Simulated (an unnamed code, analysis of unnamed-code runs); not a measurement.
# A defect in a sheet: As_Se (site 1) in monolayer As2Se3, part 3 of 3

We look for the structure, spin, formation energy and gap states of neutral As_Se (site 1) in monolayer As2Se3. Model: a cell of 30 host atoms with 1 Se taken out and 1 As put in.

unnamed code; plane-wave PAW DFT, PBE; supercells relaxed in a periodic cell with vacuum, the primitive cell and the final single points with the Coulomb interaction cut along the normal.

So far. Step 4 (Band edges against the vacuum level): The band edges were searched for over the zone, on the density of this mesh. The valence top lies 5.50 eV and the conduction bottom 3.71 eV below the vacuum level: a gap of 1.79 eV. Step 5 (Relaxing the neutral defect): With the common shift of the atoms taken out, the largest displacement is 0.18 Å, and the sheet with its defect is 0.05 Å thicker than the perfect one.

### 6. Energies and states on the vacuum scale

Level of this step: plane-wave PAW DFT, PBE, Coulomb cut-off along the normal; single point of a defect in a monolayer on the structure relaxed with PBE (unnamed code).

Single points with the cut-off give energies without the images along the normal, and levels against the vacuum; the images in the plane remain.

The cell differs from the one that the last finished run ended in (c 17.000 → 33.000 Å).

q0_M1.point.pbe/input.yaml reads:

```yaml
crystal:
  lattice:
    - [13.64701496, 0.05641814, 0.0]
    - [-0.04823144, 12.05862806, 0.0]
    - [0.0, 0.0, 33.0]
  atoms:
    - { symbol: As, position: [0.00343114, -0.00010304, 0.47800251] }
    - { symbol: As, position: [0.16990278, 0.49846588, 0.52136128] }
[... 7 atom lines left out ...]
    - { symbol: Se, position: [0.27231314, 0.6392867, 0.48840712] }
[... 1 atom line left out ...]
    - { symbol: As, position: [0.50437922, 0.50084361, 0.52230313] }
[... 1 atom line left out ...]
    - { symbol: As, position: [0.33962523, 0.28123324, 0.47878469] }
[... 3 atom lines left out ...]
    - { symbol: As, position: [0.46428678, 0.41947086, 0.45650886] }
[... 1 atom line left out ...]
    - { symbol: Se, position: [0.60618168, 0.64278576, 0.48931213] }
[... 3 atom lines left out ...]
    - { symbol: As, position: [0.66647125, 0.28517992, 0.47990002] }
[... 5 atom lines left out ...]
    - { symbol: Se, position: [0.93689546, 0.64164158, 0.48739294] }
  periodic: [true, true, false]
basis:
  ecutwfc: 420
  xc_grid: 2
hamiltonian:
  xc: pbe
kpoints:
  mp_grid: { grid: [1, 1, 1] }
magnetization:
  spin_polarized: true
  initial_magnetization: 1
  spin_locking: { lock_magnetization: hard }
scf:
  occupations: { method: fixed }
  max_iter: 60
output:
  forces: true
  eigenvalues: true
  eigenstates: { localisation: true }
  populations: true
  band_densities: [{ bands: [v1, v1] }, { bands: [c1, c1] }]
  dos: { e_range: [-4, 4], de: 0.05, method: smearing }
  write_density: true
  write_potential: true
  volumetric_format: npy
checkpoint:
  write: "../q0_M1.point.pbe.run"
  compress: false
  write_wavefunctions: false
  write_every: 100000
```

Run with:

```bash
> dft run input.yaml --threads 4 --pin off --max-ram 15073MiB --backend cpu --events-out ev --progress --plain --runs-dir out
```

Numbers of over 12 decimals in the logs are rounded to 6 here.

The log of the run:

```text
[...]
Crystal: 30 atoms, lattice volume = 5430.711 Å³
Basis set: ecut = 420 eV, 106127 PW (Γ), exchange–correlation on 192×162×450 points (8 copies of the dense FFT grid, shifted against one another)
Bands: 281, of which v1, the nominal top of the filled ones, is band 234 counted from 1 (233 counted from 0)
Symmetry: 1 space group operations
[...]
k-points: 1
[...]
Starting moments: Σ|m| = 1 μB on 30 of 30 sites
[...]
SCF iter  17: F=-156106.326950 eV  HF=-156106.326950 eV  |F-HF|=3.78e-9  |Δ(HF+E_count)|=   2.15e-9  Δρ=7.86e-8 (↑7.21e-8 ↓7.86e-8)  dr2=5.14e-10  dr2_m=1.73e-10  M=1.000 μB ∫|m|=1.167 μB  ethr=1.36e-12  ⟨swp⟩=9.0  Hψ=2954  notcnv=0
SCF 1 converged in 17 iterations: F = -156106.326950 eV  dr2 = 5.14e-10
[...]
SCF converged after 17 iterations
[...]
Magnetization: 1.0000 μB (234.0000 up, 233.0000 down)
Absolute magnetization: 1.1574 μB (∫|ρ↑−ρ↓|, with the PAW one-centre terms)
[...]
Per-site moments (μB) at R_I (Å): [(0.000376763, 0.992767), (-0.000801557, 0.994654), (0.00932537, 0.994090), [... 27 left out ...]
Free energy (F): -156106.326950 eV
[...]
Internal energy: -156106.326950 eV  (E = F + TS)
E sigma→0 (E₀):  -156106.326950 eV
Fermi energy:    -5.451747 (↑ -5.451747, ↓ -5.487115) eV
[...]
--- Forces (eV/Å), atoms counted from 1 ---
  atom   1  As     0.00329741     0.00397805    -0.00542880
  atom   2  As    -0.00688304    -0.00398542     0.00383746
  [... 3 atoms left out ...]
  atom   6  Se     0.00644343    -0.00988800    -0.00625875
  [... 3 atoms left out ...]
  atom  10  Se     0.00707270     0.00577009    -0.00619699
  [... 1 atom left out ...]
  atom  12  As     0.00636644    -0.01217751    -0.01003421
  [... 1 atom left out ...]
  atom  14  As     0.00003850     0.00324888    -0.00544033
  [... 1 atom left out ...]
  atom  16  Se     0.00204719     0.00425278    -0.00111663
  [... 1 atom left out ...]
  atom  18  As    -0.00752787     0.00517722     0.01605184
  atom  19  Se    -0.00104409    -0.00619190    -0.00082869
  atom  20  Se     0.00622628     0.00479575     0.00440417
  [... 3 atoms left out ...]
  atom  24  As    -0.00962749     0.00263033    -0.00003635
  [... 3 atoms left out ...]
  atom  28  Se     0.00134435     0.00574774     0.00673985
  [... 2 atoms left out ...]
  max |Σ_I F_I| component: 1.46e-6 eV/Å
--- Band table (eV) ---
[...]
° read free of the cell's end (the report's vacuum.weakly_bound_levels)
--- Löwdin populations: 30 sites ---
  site symbol       q [e]    m [muB]
     0     As     14.6869     0.0006
     1     As     14.6877    -0.0014
  [... 3 atoms left out ...]
     5     Se     16.1294     0.0106
  [... 3 atoms left out ...]
     9     Se     16.1406     0.0010
  [... 1 atom left out ...]
    11     As     14.7636    -0.0198
  [... 1 atom left out ...]
    13     As     14.7765    -0.0249
  [... 1 atom left out ...]
    15     Se     16.1052     0.0704
  [... 1 atom left out ...]
    17     As     14.9777     0.7618
    18     Se     16.1087     0.0577
    19     Se     16.1231     0.0133
  [... 3 atoms left out ...]
    23     As     14.7029     0.0136
  [... 3 atoms left out ...]
    27     Se     16.1237     0.0077
  [... 2 atoms left out ...]
  spilling = 0.003251 (of n_electrons = 467.000000)
--- Band densities, each state counted as filled ---
  window                                       electrons  max residual (eV)  cut levels
  bands: [v1, v1]                    1.000000 + 1.000000             2.5e-4           0
  bands: [c1, c1]                    1.000000 + 1.000000             5.8e-5           0
```

The job ended after 2.6 min (4 threads of Arm Neoverse V2, shared host; peak memory 7.8 GiB).

With the cut-off the largest force on the relaxed structure is 0.018 eV/Å, so the structure stays at rest.

States next to the filling edge at the first k-point, on the run's own zero (eigenstates.tsv). The participation number counts the atoms that a state is spread over, of 30; bands count from 0.

```
spin  band  energy (eV)  occupation  participation  largest share on  share
down   227       -5.806        1.00           14.6              Se26   0.11
down   228       -5.775        1.00           13.0               Se8   0.16
down   229       -5.715        1.00           20.0              Se20   0.11
down   230       -5.663        1.00           16.2              Se28   0.10
down   231       -5.603        1.00           20.0              Se30   0.09
down   232       -5.487        1.00           13.4               Se6   0.16
down   233       -4.737        0.00            3.1              As18   0.55
down   234       -3.624        0.00           25.7               As1   0.05
down   235       -3.319        0.00           22.5               As1   0.08
down   236       -3.279        0.00           20.9              As22   0.08
down   237       -3.250        0.00           23.2              As21   0.08
  up   228       -5.790        1.00           12.9               Se7   0.16
  up   229       -5.754        1.00           19.7              Se10   0.11
  up   230       -5.683        1.00           17.4              Se27   0.10
  up   231       -5.624        1.00           18.5              Se20   0.11
  up   232       -5.551        1.00           13.5              As18   0.15
  up   233       -5.452        1.00            7.3              As18   0.33
  up   234       -3.634        0.00           26.1               As1   0.05
  up   235       -3.329        0.00           22.5               As1   0.08
  up   236       -3.286        0.00           20.7              As22   0.08
  up   237       -3.272        0.00           22.0              As24   0.09
  up   238       -3.214        0.00           21.3              As13   0.10
```

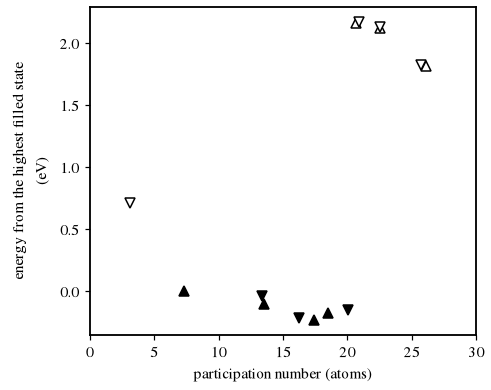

States next to the filling edge at the first k-point: energy against spread. Filled marks are occupied, open marks empty; triangles up and down are the spins.

Under PBE at the zone centre alone, the highest filled state is spin up, spread over 7 of 30 atoms, and the lowest empty one, 0.71 eV above it, is spin down, spread over 3 of 30 atoms.

Valence electrons by atom (Löwdin), nearest atoms first, with the excess over far atoms of the same element, which can also hold differences between inequivalent host sites (the log counts sites from 0):

```
atom  distance from the centre (Å)  electrons  excess
As18                          0.19     14.978   0.292
As14                          2.39     14.777   0.090
As12                          2.49     14.764   0.077
As24                          3.47     14.703   0.017
Se20                          3.57     16.123   0.001
Se10                          3.73     16.141   0.019
 Se6                          3.74     16.129   0.007
Se16                          3.80     16.105  -0.017
```

The largest moments in the atoms' spheres: As18 0.31, Se16 0.04, Se19 0.03, Se29 0.03, As24 0.01, As14 -0.01 μB.

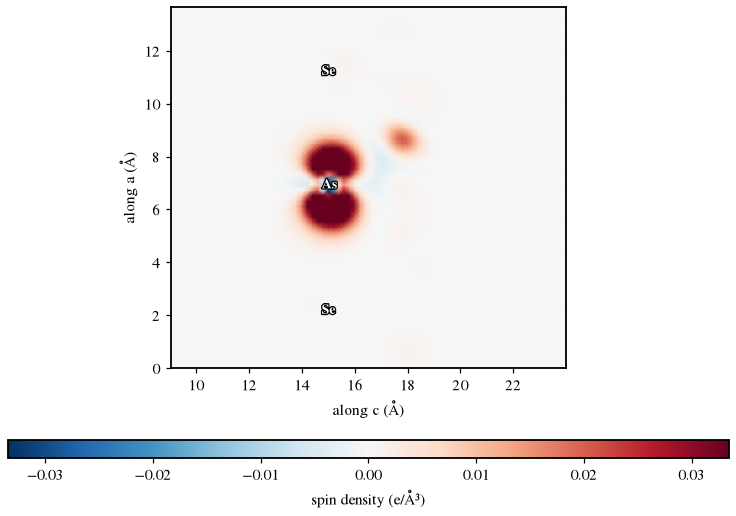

Spin density in the ca plane at fractional y = 0.422, through the centre, with atoms of Se and As within 0.45 Å of it. The far vacuum is left out of the map.

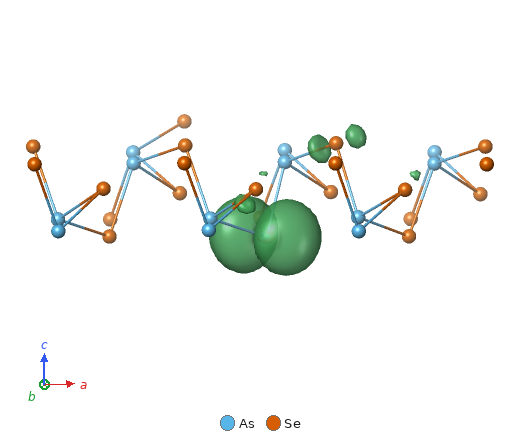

Surfaces of spin density = ±0.021 e/Å³, which hold about 50 % of the integral of its size. The two colours are the two signs. Bonds to atoms that aren't drawn are left out.

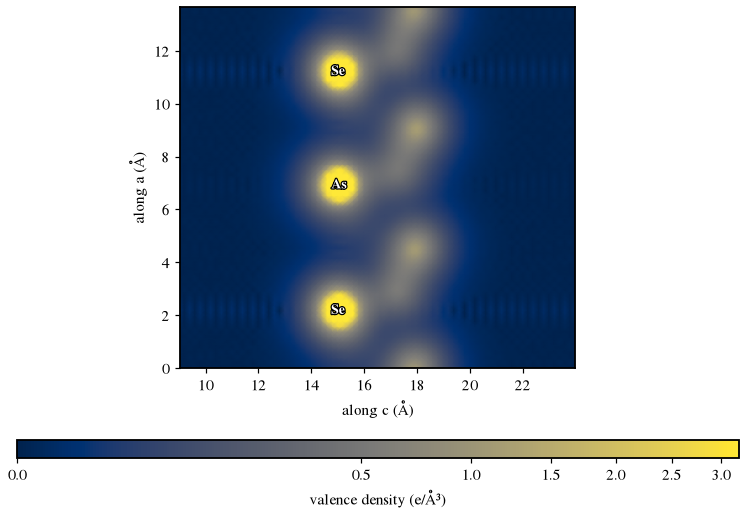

Valence density in the ca plane at fractional y = 0.422, through the centre, with atoms of Se and As within 0.45 Å of it. It is the smooth field of the valence electrons, not physical close to the nuclei. The colour scale is stretched toward low values. The far vacuum is left out of the map.

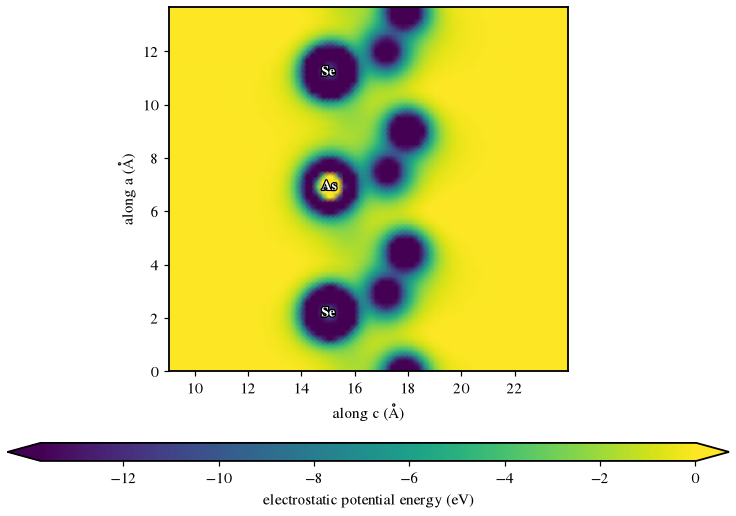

Electrostatic potential energy in the ca plane at fractional y = 0.422, through the centre, with atoms of Se and As within 0.45 Å of it. With pseudopotentials it is smooth inside the atoms' cores, unlike the true potential. The far vacuum is left out of the map.

Formation energy from total energies, with Se (trigonal (grey) selenium) and As (grey arsenic (A7)) as references:

```
total moment (μB)  formation energy (eV)
                1                   1.21
```

At the limits that the elements set: 1.02 eV (As-rich) and 1.49 eV (Se-rich); other compounds of these elements are not counted.

Levels in the gap that spread over about a quarter of the atoms at most (wider ones, and those within about 0.1 eV of an edge, are left out):

```
spin  occupation  above the perfect sheet's valence top (eV)  atoms it spreads over
down        0.00                                        0.76                    3.1
```

### 7. Summary of results

```json
{"valence top of the perfect sheet below vacuum": "5.50 eV", "gap of the perfect sheet (PBE)": "1.79 eV", "largest displacement, common shift taken out": "0.18 Å", "atoms nearest to the centre": "As 0.19, As 2.39, As 2.49, As 3.47, Se 3.57, Se 3.73, Se 3.74 Å", "formation energy, elements as references (PBE)": "1.21 eV", "moment of the lowest state among those obtained": "1 μB", "levels over 0.1 eV inside the gap, on about a quarter of the atoms or fewer": "1"}
```

In words: Under PBE the neutral defect costs 1.21 eV against the perfect sheet and the elements' reference phases, with the moment held at 1 μB, the only one obtained. 1 localised Kohn–Sham level lies inside the gap, counting those on about a quarter of the atoms or fewer and clear of the band edges; the lowest empty one is 1.03 eV below the conduction bottom. Limits: the images lie 12.1 Å apart in the plane; semilocal functionals make the gap too small and spread bound carriers; Kohn–Sham levels are not transition levels, and excitons, strong in sheets, are left out; a free-standing sheet, no substrate.

[Logs are printed without paths, hosts, clocks, repeated set-up lines and the standing remarks that a program may print on its own settings, such as how far it seeks lower states.]

[Hosts, paths, dates, database ids (printed as entryN), source tags and the programs' standing remarks are cut or masked in the printed files.]

[Maps of the electrostatic potential energy from the unnamed code leave out the sawtooth potential of an applied field or a dipole correction, so their vacuum need not be flat.]
